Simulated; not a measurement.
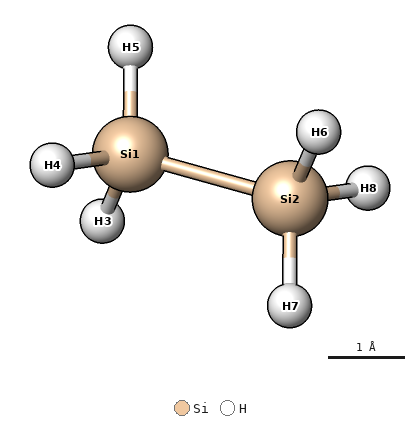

*The structure (ball-and-stick view, seen at a tilt; atoms are numbered from 1 in the order of the input).*

Single-point calculation, with input and output: Si$_{2}$H$_{6}$

System: Si$_{2}$H$_{6}$.
Method: RKS BLYP-D4/def2-TZVPP.

The geometry comes from this level: PBE0-D4/def2-TZVP.

**The input**
```yaml
crystal:
  periodic: [false, false, false]
  atoms:
    - {symbol: Si, position_ang: [-1.501312, -0.444594, -0.145044]}
    - {symbol: Si, position_ang: [0.488395, -1.392368, 0.637142]}
    - {symbol: H, position_ang: [-2.584393, -1.464308, -0.154511]}
    - {symbol: H, position_ang: [-1.917291, 0.683184, 0.731320]}
    - {symbol: H, position_ang: [-1.320190, 0.069973, -1.528990]}
    - {symbol: H, position_ang: [1.577676, -0.379319, 0.646915]}
    - {symbol: H, position_ang: [0.303563, -1.905891, 2.020997]}
    - {symbol: H, position_ang: [0.897576, -2.522753, -0.239003]}
basis:
  gaussian: {orbitals: def2-TZVPP}
hamiltonian: {xc: {name: BLYP}, dispersion: d4}
```

Command:
```bash
dft run in.yaml --threads 4 --pin off --events-out ev --progress --plain --max-ram 9574MiB
```

**Output**
```
Functional definition: BLYP
  name "BLYP"
  cite "Becke, Phys. Rev. A 38, 3098 (1988) doi:10.1103/PhysRevA.38.3098"
  cite "Lee, Yang & Parr, Phys. Rev. B 37, 785 (1988) doi:10.1103/PhysRevB.37.785"
  parameter beta = 0.0042
  parameter a = 0.04918
  parameter b = 0.132
  parameter c = 0.2533
  parameter d = 0.349
  exchange = b88_x(beta = beta)
  correlation = lyp_c(a = a, b = b, c = c, d = d)
930 factors; their error is unknown
mean field evaluation 1: about -15850.9887 eV, gradient 2.0e1 eV
mean field evaluation 2: about -15852.1275 eV, gradient 1.1e1 eV
mean field evaluation 4: about -15852.5957 eV, gradient 5.5e-1 eV
mean field evaluation 8: about -15852.5622 eV, gradient 1.7e-1 eV
mean field -15852.56227542 eV, -582.5709183690 hartree, gradient 3.1e-5 eV, S^2 0.000000; 0 other end points of the search recorded, 0 dependent functions left out
reference -15852.56263420 eV, -582.5709315539 hartree; 17, 17 occupied and 151, 151 virtual orbitals, 930 factors
Total energy: -15852.84666702 eV, -582.5813695674 hartree
```

**Summary**

```tsv
quantity	value
outcome	converged
total energy	−15852.8467 eV
mean-field energy	−15852.5626 eV
dispersion energy	−0.2840 eV
SCF solution under orbital rotations	stable
hardware	4 threads of Arm Neoverse V1, 23 GiB of memory available, shared host
wall time	0.85 s (CPU time 2.8 s)
peak memory	0.54 GiB
```
